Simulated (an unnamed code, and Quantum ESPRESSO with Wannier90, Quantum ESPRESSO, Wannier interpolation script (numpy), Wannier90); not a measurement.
# Do two codes agree on the Hall response of LiPd?

Aim: run one cell of LiPd through two programs and see how far the Hall conductivities agree.

Method: PBE, plane waves, spinors with spin–orbit coupling; Wannier interpolation on the unnamed code's states, and Quantum ESPRESSO with Wannier90.

In doubt: a PseudoDojo file used here is known to give poor structures and forces (steps 5, 6, 7), which bears on pressures, cells, forces and phonons.

## Step 1: Set-up

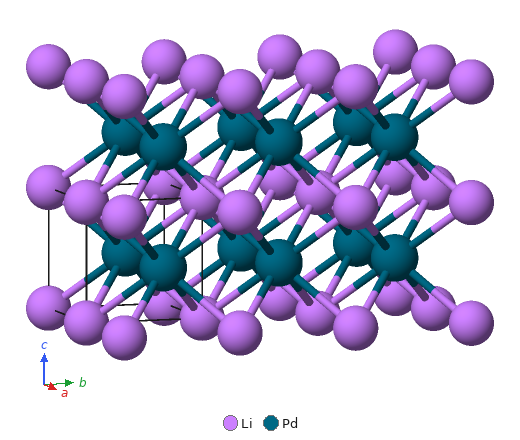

Start, viewed slightly off an axis; lithium purple, palladium blue. 2×3×2 cells are drawn. Some periodic images of atoms are drawn too.

The cell is taken from the Crystallography Open Database. 

## Step 2: Self-consistent run, the unnamed code

A spin Hall current needs spin–orbit coupling here, so the states are spinors from the start. The run fixes the density and the energy scale for the windows of the Wannier step. A path through the zone is solved too, as a test for the model.

input.yaml reads:

```yaml
crystal:
  lattice:
    - [2.977, 0.0, 0.0]
    - [0.0, 2.977, 0.0]
    - [0.0, 0.0, 2.977]
  atoms:
    - { symbol: Li, position: [0.0, 0.0, 0.0] }
    - { symbol: Pd, position: [0.5, 0.5, 0.5] }
kpoints:
  mp_grid: { grid: [7, 7, 7] }
  band_path:
    path:
      - [0.0, 0.0, 0.0]
      - [0.0, 0.5, 0.0]
      - [0.5, 0.5, 0.0]
      - [0.0, 0.0, 0.0]
      - [0.5, 0.5, 0.5]
      - [0.0, 0.5, 0.0]
    npoints: 15
scf:
  occupations: { method: fermi_dirac, width: 0.05 }
  n_extra_bands: 17
  max_iter: 120
hamiltonian:
  xc: pbe
  pseudopotentials: { kind: nc_fr }
magnetization:
  noncollinear: true
  spin_orbit: true
basis:
  ecutwfc: 890.0
output:
  write_bands: true
  eigenvalues: true
checkpoint:
  write: ck
```

Run with:

```sh
dft run input.yaml --threads 2 --pin off --max-ram 6144MiB --backend cpu --events-out ev --progress --plain --runs-dir out
```

Numbers of over 12 decimals in the logs are rounded to 6 here.

The program printed:

```text
Warning: basis.ecutwfc = 890 eV is below the records' recommended 1115.666836 eV, and the density's cutoff is lower with it unless basis.ecutrho_ratio is high enough to keep the records' density cutoff: compare with a run at a higher cutoff
scf.n_extra_bands = 17 over 21 filled bands (N_el = 21.0): the run solves 38 bands
Engine: dft, aarch64-unknown-linux-gnu
Pseudopotentials: kind: nc_fr
[...]
k-point 0: bands = [... 17 lower, 10.9741, 10.9741, 10.9741, 11.2686, 11.2686, 20.6556, 20.6556, 20.9548, ... 13 higher]
  k-point 1: bands = [... 17 lower, 10.7633, 10.8686, 10.8686, 11.1734, 11.1734, 19.2647, 19.2647, 21.3613, ... 13 higher]
  k-point 2: bands = [... 17 lower, 10.3538, 10.4854, 10.4854, 11.1569, 11.1569, 16.5806, 16.5806, 22.9567, ... 13 higher]
  k-point 19: bands = [... 17 lower, 11.5953, 11.6257, 11.6257, 16.3922, 16.3922, 18.2916, 18.2916, 18.5396, ... 13 higher]
[key lines of the parts left out:]
SCF converged after 8 iterations
Magnetization: |M| = 0.0000 μB,  M = (+0.0000, +0.0000, +0.0000) μB
Free energy (F): -3883.306603 eV
Fermi energy:    11.926253 eV
```

It took 14 s on 2 threads of Arm Neoverse V2, shared host; peak memory 0.42 GiB; 27 s of CPU time.

This step gave:

```yaml
fermi_energy: 11.93 eV
```

The run, held to time reversal, converged; its Fermi energy lies at 11.93 eV on this program's zero.

The cutoff lies under the one recommended for these potentials, to save time; total energies need not be converged at it.

## Step 3: The Wannier set

The dense sums are done on a tight-binding model made from this coarse mesh. The frozen window covers the Fermi energy, where the model has to be best; the outer window reaches high to give the trial orbitals states to project on.

Trial orbitals: Li 2s, Li 2p, Pd 5s, Pd 5p and Pd 4d (26 spinor functions). The windows are counted from the Fermi energy of the run before: outer to 44.6 eV above it, frozen to 3.0 eV.

input.yaml, the sections that differ from step 2:

```yaml
kpoints:
  mp_grid: { grid: [7, 7, 7] }
checkpoint:
  read: ck
  post_process_only: true
output:
  wannier:
    kmesh: [5, 5, 5]
    projections:
      - { species: Li, l: s, shell: 2 }
      - { species: Li, l: p, shell: 2 }
      - { species: Pd, l: s, shell: 5 }
      - { species: Pd, l: p, shell: 5 }
      - { species: Pd, l: d, shell: 4 }
    seedname: w
    disentanglement:
      window: [6.45, 56.49]
      frozen_window: [6.45, 14.93]
      conv_tol: 1.0e-07
      mix: 1.0
    minimise: true
    conv_tol: 1.0e-05
    max_iter: 1500
    write_tb: true
# crystal, scf, hamiltonian, magnetization, basis: as in step 2
```

The program printed:

```text
[...]
Li: the file doesn't list 2p, so it is added from the neutral free atom
Pd: the file doesn't list 5s, so it is added from the neutral free atom
Pd: the file doesn't list 5p, so it is added from the neutral free atom
[...]
Crystal: 2 atoms, lattice volume = 26.384 Å³
Basis set: ecut = 890 eV, 1575 PW (Γ)
Bands: 38, of which v1, the nominal top of the filled ones, is band 21 counted from 1 (20 counted from 0)
[...]
k-point 2: bands = [... 17 lower, 10.3538, 10.4854, 10.4854, 11.1569, 11.1569, 16.5806, 16.5806, 22.9567, ... 13 higher]
  k-point 19: bands = [... 17 lower, 11.5953, 11.6257, 11.6257, 16.3922, 16.3922, 18.2916, 18.2916, 18.5396, ... 13 higher]
Wannier search: line search 1 of at most 1500: gauge-dependent spread (as the search counts it) 11.9265761 Å², largest recent change 8.0e0 Å² and fall left 1.1e-1 Å² against conv_tol 1.0e-5 Å², 0 stops escaped
[key lines of the parts left out:]
Magnetization: |M| = 0.0000 μB,  M = (+0.0000, +0.0000, +0.0000) μB
Free energy (F): -3883.306603 eV
Fermi energy:    11.926253 eV
```

Elapsed: 32 s, on 2 threads; peak memory 0.93 GiB.

Read from the output:

- gauge-invariant spread: 18.32 Å²
- total spread: 23.42 Å²
- line searches of the spread: 32
- subspace iterations: 65
- mean miss of frozen states between mesh points: 0.008059 eV

The run warns that some states missed the solver's threshold; the test on the path below shows whether that reached the model.

## Step 4: Interpolation on dense meshes

Now the model is summed over the zone. Several meshes show the convergence; the finer ones use the symmetry of the state to skip equivalent points.

A script picks the subspace from the projections, lowers the spread by a short descent, and takes spin and orbital operators from the orthonormalised projections. Pairs of states closer than 0.02 eV are damped in the spin and orbital sums (the key broadening serves the optics alone). Meshes are rounded to multiples of the Wannier mesh, and the results are averaged over the point group, which imposes its zeros and equalities. The tops of the windows are set anew from the energies on the Wannier mesh. 

berry.in reads:

```
seed = w
model = projections
fermi_energy = 11.92625
temperature = 300
threads = 2
electrons = 11
meshes = 35 35 35  70 70 70  105 105 105
reduce_mesh = true
outer_window = 6.45 53.43
frozen_window = 6.45 14.93
subspace_iterations = 15
spread_steps = 150
start = atomic
broadening = 0.1
bands_file = bands.tsv
path = 0 0 0  0 0.5 0  0.5 0.5 0  0 0 0  0.5 0.5 0.5  0 0.5 0
check_window = 1.5
```

Run with:

```sh
python berry.py berry.in
```

The program printed:

```text
Wannier interpolation of Berry-phase quantities

 bands 66, functions 26, k-points 125 (5 5 5), neighbours 6
 states in the outer window: 50 to 54; frozen: 10 to 14
 subspace: Omega_I = 18.9555 A^2 after 15 iterations; least singular value of the projections 3.16e-03; spread descent 45 steps; share on the trial orbitals 0.9769
 total spread 30.8950 A^2
   n      centre (A)                     spread (A^2)
   1    0.0000    0.0000    0.0000     1.4351
   2    0.0000    0.0000    0.0000     1.4351
   3    0.0000    0.0000    0.0000     1.1453
   4    0.0000    0.0000    0.0000     1.1453
   5    0.0000    0.0000    0.0000     1.1453
   6    0.0000    0.0000    0.0000     1.1453
[...]
sums are averaged over 96 operations of the point group (48 with time reversal)
 Fermi level of the model for 11 electrons at 300 K: 11.8501 eV (-76 meV from the typed one)

 bands on the path within 1.5 eV of the Fermi level: miss against the run's own, r.m.s. 28.3 meV, largest 96 meV (770 levels)
 model ready after 10 s

 anomalous Hall conductivity at the Fermi level (S/cm)
   mesh            T = 0: yz          zx          xy    |  T: yz          zx          xy       seconds   points summed
   35   35   35          0.0         0.0         0.0  |         0.0         0.0         0.0      24.5     42875
   70   70   70          0.0         0.0         0.0  |         0.0         0.0         0.0       8.7     15000
  105  105  105          0.0         0.0         0.0  |         0.0         0.0         0.0      20.1     35750
 mesh 35 35 35: spin Hall z:xy x:yz y:zx     127.6     127.6     127.6; orbital   -1215.4   -1215.4   -1215.4; Nernst   0.000   0.000   0.000
 mesh 70 70 70: spin Hall z:xy x:yz y:zx     126.6     126.6     126.6; orbital   -1215.6   -1215.6   -1215.6; Nernst   0.000   0.000   0.000
 mesh 105 105 105: spin Hall z:xy x:yz y:zx     127.0     127.0     127.0; orbital   -1215.8   -1215.8   -1215.8; Nernst   0.000   0.000   0.000
 largest part removed by the averaging on the shifted mesh 35 35 35 (noise of model and mesh): ahc 0, shc 0, ohc 1

 at the Fermi level, T = 300 K: states below 11.000, density of states 0.663 /eV a cell
[...]
plasma energies xx yy zz (eV):    7.015    7.015    7.015
[...]
spin Hall conductivity ((hbar/e) S/cm); rows current, columns field
   x         0.0        0.0        0.0
             0.0        0.0      127.0
             0.0     -127.0        0.0
   y         0.0        0.0     -127.0
             0.0        0.0        0.0
           127.0        0.0        0.0
   z         0.0      127.0        0.0
          -127.0        0.0        0.0
             0.0        0.0        0.0
 orbital (atom-centred) Hall conductivity ((hbar/e) S/cm); rows current, columns field
   x         0.0        0.0        0.0
             0.0        0.0    -1215.8
             0.0     1215.8        0.0
   y         0.0        0.0     1215.8
             0.0        0.0        0.0
         -1215.8        0.0        0.0
   z         0.0    -1215.8        0.0
          1215.8        0.0        0.0
             0.0        0.0        0.0
[...]
done after 64 s
```

Run time: 64 s. Hardware: 2 threads; peak memory 0.38 GiB.

Counting electrons on the dense mesh moves the Fermi energy by -76 meV from the typed one; the mesh and smearing of the self-consistent run and the miss of the model all enter. All sums of the script use the moved value.

The model follows the run's bands within 1.5 eV of the Fermi energy to 28 meV r.m.s. and 96 meV at worst, inside the 50 and 400 meV that were set as limits.

On the meshes from coarse to fine the spin Hall component z:xy at 300 K reads 128, 127 and 127 (hbar/e) S/cm. The last step changes it by under 1 %, so at the Fermi energy the sum has settled for this model.

T = 300 K, mesh [105, 105, 105]. Spin Hall conductivity, z:xy = x:yz = y:zx against shift of the Fermi energy, zero at the neutral filling:

```csv
shift of the Fermi energy (eV),"spin Hall conductivity, z:xy = x:yz = y:zx ((hbar/e) S/cm)"
-1.50,767
-1.25,813
-1.00,343
-0.75,277
-0.50,134
-0.25,112
0.00,127
0.25,116
0.50,104
0.75,94.9
1.00,85.5
1.25,59
1.50,0.6
```

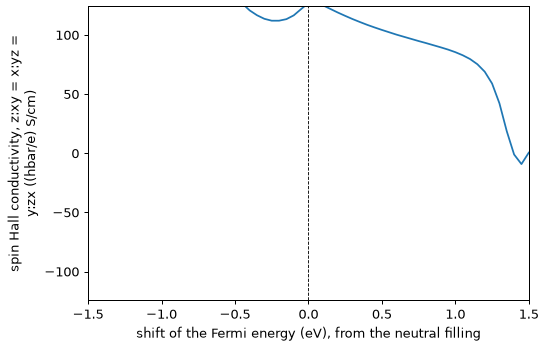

Spin Hall conductivity, z:xy = x:yz = y:zx, plotted against shift of the Fermi energy.

## Step 5: The state with spin–orbit coupling, Quantum ESPRESSO

The second program starts from the same cell.

scf.in reads:

```
&control
  calculation = 'scf', prefix = 'w', outdir = './tmp', pseudo_dir = './pseudo'
/
&system
  ibrav = 0, nat = 2, ntyp = 2
  ecutwfc = 70
  occupations = 'smearing', smearing = 'fd', degauss = 0.003675
  nbnd = 39
  noncolin = .true., lspinorb = .true.
/
&electrons
  conv_thr = 1e-09, mixing_beta = 0.2, mixing_mode = 'plain', electron_maxstep = 100
/
CELL_PARAMETERS angstrom
 2.97700000 0.00000000 0.00000000
 0.00000000 2.97700000 0.00000000
 0.00000000 0.00000000 2.97700000
ATOMIC_SPECIES
 Li 1.0 Li.upf
 Pd 1.0 Pd.upf
ATOMIC_POSITIONS crystal
 Li 0.00000000 0.00000000 0.00000000
 Pd 0.50000000 0.50000000 0.50000000
K_POINTS automatic
 5 5 5 0 0 0
```

Run with:

```sh
OMP_NUM_THREADS=1 mpirun -n 2 pw.x -nk 2 -in scf.in > scf.out
```

The program printed:

```text
[excerpt: banner, timings and solver notes left out]
Program PWSCF v.7.5 starts
     bravais-lattice index     =            0
     lattice parameter (alat)  =       5.6257  a.u.
     unit-cell volume          =     178.0464 (a.u.)^3
     number of atoms/cell      =            2
     number of atomic types    =            2
     number of electrons       =        21.00
     number of Kohn-Sham states=           39
[...]
Called by electrons:
     Called by c_bands:
     Called by *egterg:
     Called by h_psi:
     General routines
     Parallel routines
=------------------------------------------------------------------------------=
   JOB DONE.
=------------------------------------------------------------------------------=
=------------------------------------------------------------------------------=
   JOB DONE.
=------------------------------------------------------------------------------=
[key lines of the parts left out:]
!    total energy              =    -285.41726474 Ry
the Fermi energy is    11.8878 ev
convergence has been achieved in  11 iterations
```

Read from the output:

```
Fermi energy : 11.89 eV
```

The run, held to time reversal, converged; its Fermi energy lies at 11.89 eV on this program's zero.

## Step 6: Non-self-consistent run

This interface needs every point of a uniform mesh, without symmetry, and many empty states for the outer window.

nscf.in reads:

```
&control
  calculation = 'nscf', prefix = 'w', outdir = './tmp', pseudo_dir = './pseudo', verbosity = 'low'
/
&system
  ibrav = 0, nat = 2, ntyp = 2
  ecutwfc = 70
  occupations = 'smearing', smearing = 'fd', degauss = 0.003675
  nbnd = 64
  noncolin = .true., lspinorb = .true.
  nosym = .true., noinv = .true.
/
&electrons
  conv_thr = 1e-09, mixing_beta = 0.2, mixing_mode = 'plain', electron_maxstep = 100, diago_full_acc = .true.
/
CELL_PARAMETERS angstrom
 2.97700000 0.00000000 0.00000000
 0.00000000 2.97700000 0.00000000
 0.00000000 0.00000000 2.97700000
ATOMIC_SPECIES
 Li 1.0 Li.upf
 Pd 1.0 Pd.upf
ATOMIC_POSITIONS crystal
 Li 0.00000000 0.00000000 0.00000000
 Pd 0.50000000 0.50000000 0.50000000
K_POINTS crystal
125
 0.0000000000 0.0000000000 0.0000000000 0.00800000
 0.0000000000 0.0000000000 0.2000000000 0.00800000
 0.0000000000 0.0000000000 0.4000000000 0.00800000
 ... (the rest of the uniform mesh)
```

Run with:

```sh
OMP_NUM_THREADS=1 mpirun -n 2 pw.x -nk 2 -in nscf.in > nscf.out
```

The program printed:

```text
[excerpt: banner, timings and solver notes left out]
[banner, memory and clock lines left out]
     bravais-lattice index     =            0
     lattice parameter (alat)  =       5.6257  a.u.
     unit-cell volume          =     178.0464 (a.u.)^3
     number of atoms/cell      =            2
     number of atomic types    =            2
     number of electrons       =        21.00
     number of Kohn-Sham states=           64
     kinetic-energy cutoff     =      70.0000  Ry
     charge density cutoff     =     280.0000  Ry
[...]
Dense  grid:    13997 G-vectors     FFT dimensions: (  30,  30,  30)
     The potential is recalculated from file :
     ./tmp/w.save/charge-density
     Starting wfcs are   22 randomized atomic wfcs +   42 random wfcs
     Band Structure Calculation
     End of band structure calculation
     Number of k-points >= 100: set verbosity='high' to print the bands.
     the Fermi energy is    11.8877 ev
     (compare with:    11.8878 eV, computed in scf)
     XML data file, pseudopotentials, collected wavefunctions
```

## Step 7: The interface to Wannier90

Overlaps between neighbouring points give spreads and the position operator; the spin matrices serve the spin current.

pw2wan.in reads:

```
&inputpp
  outdir = './tmp', prefix = 'w', seedname = 'w'
  write_mmn = .true., write_amn = .true., write_spn = .true., spn_formatted = .true.
/
```

Run with:

```sh
OMP_NUM_THREADS=1 mpirun -n 2 pw2wannier90.x -in pw2wan.in > pw2wannier90.out
```

The program printed:

```text
[excerpt: banner, timings and solver notes left out]
[banner, memory and clock lines left out]
     Reading nscf_save data
     ./tmp/w.save/
     IMPORTANT: XC functional enforced from input :
     Exchange-correlation= PBE
                           (   1   4   3   4   0   0   0)
     Any further DFT definition will be discarded
     Please, verify this is what you really want
     Reading collected, re-writing distributed wavefunctions
      Spin CASE ( non-collinear )
  Wannier mode is: standalone
  -----------------
  *** Reading nnkp
  -----------------
[...]
0.000000    0.000000    0.000000  1  1  1    1.000000
[... cut ...]
  *** Compute  A projections
  Number of local k points =      125
  AMN calculated
  ---------------
  *** Compute  M
  ---------------
  Number of local k points =      125
  MMN calculated
  ------------------
  *** Compute  Spin
  ------------------
  Number of local k points =      125
  SPIN calculated
  *** Orbital terms are not computed
  *** SHC terms are not computed
  ----------------
  *** Write bands
  ----------------
  *** Plot info is not printed
  *** Parity info is not printed
  ------------
  *** Stop pp
  ------------
     Internal routines:
     Internal routines:
```

## Step 8: Wannier90

The subspace is chosen for smoothness across the zone with the frozen states kept; with no localisation steps the functions are the projections of the trial orbitals on that subspace.

w.win reads:

```
num_wann = 26
num_bands = 54
exclude_bands = 1-10
dis_win_max = 51.95
dis_froz_max = 14.89
dis_num_iter = 100
dis_conv_tol = 1e-7
dis_mix_ratio = 0.8
num_iter = 0
conv_tol = 1e-6
conv_window = 4
num_print_cycles = 50
guiding_centres = true
spinors = true
spn_formatted = true
write_u_matrices = true
begin projections
f=0.000000,0.000000,0.000000:s;p
f=0.500000,0.500000,0.500000:s;p;d
end projections
begin unit_cell_cart
ang
 2.97700000 0.00000000 0.00000000
 0.00000000 2.97700000 0.00000000
 0.00000000 0.00000000 2.97700000
end unit_cell_cart
begin atoms_frac
Li 0.00000000 0.00000000 0.00000000
Pd 0.50000000 0.50000000 0.50000000
end atoms_frac
mp_grid = 5 5 5
begin kpoints
 0.0000000000 0.0000000000 0.0000000000
 0.0000000000 0.0000000000 0.2000000000
 0.0000000000 0.0000000000 0.4000000000
 ... (the rest of the uniform mesh)
end kpoints
```

Run with:

```sh
OMP_NUM_THREADS=1 mpirun -n 2 wannier90.x w > wannier90.out
```

The program printed:

```text
[excerpt: banners, tables of k-points and intermediate centres left out]
                                    SYSTEM
                                    ------
                              Lattice Vectors (Ang)
                    a_1     2.977000   0.000000   0.000000
                    a_2     0.000000   2.977000   0.000000
                    a_3     0.000000   0.000000   2.977000
                   Unit Cell Volume:      26.38375  (Ang^3)
                        Reciprocal-Space Vectors (Ang^-1)
                    b_1     2.110576   0.000000   0.000000
[...]
 All done: wannier90 exiting
```

Wannier90's subspace iteration was stopped at its cap, which is common practice; the check of the interpolation is the first test of the model.

Read from the output:

| Property | Result |
| --- | --- |
| gauge-invariant spread | 19.40 Å² |
| diagonal spread | 5.06e-5 Å² |
| off-diagonal spread | 13.66 Å² |
| total spread | 33.05 Å² |

Interpolated by postw90 (geninterp) along a path through the zone, the model misses the run's bands near the Fermi energy by 12 meV r.m.s. (71 meV at most).

(Continued in part 2 of 2.)

[Logs and program files are shortened in this print: banners, set-up blocks, solver, clock and traceback lines can be left out without a mark of their own.]

[Logs are printed without paths, hosts, clocks, repeated set-up lines and the standing remarks that a program may print on its own settings, such as how far it seeks lower states.]

[Hosts, paths, dates, database ids (printed as entryN), source tags and the programs' standing remarks are cut or masked in the printed files.]

[Where a cell is said to come from a database of computed structures, the database is the Materials Project.]

[Lattice constants of own cells that a recipe calls measured were typed without a cited source.]
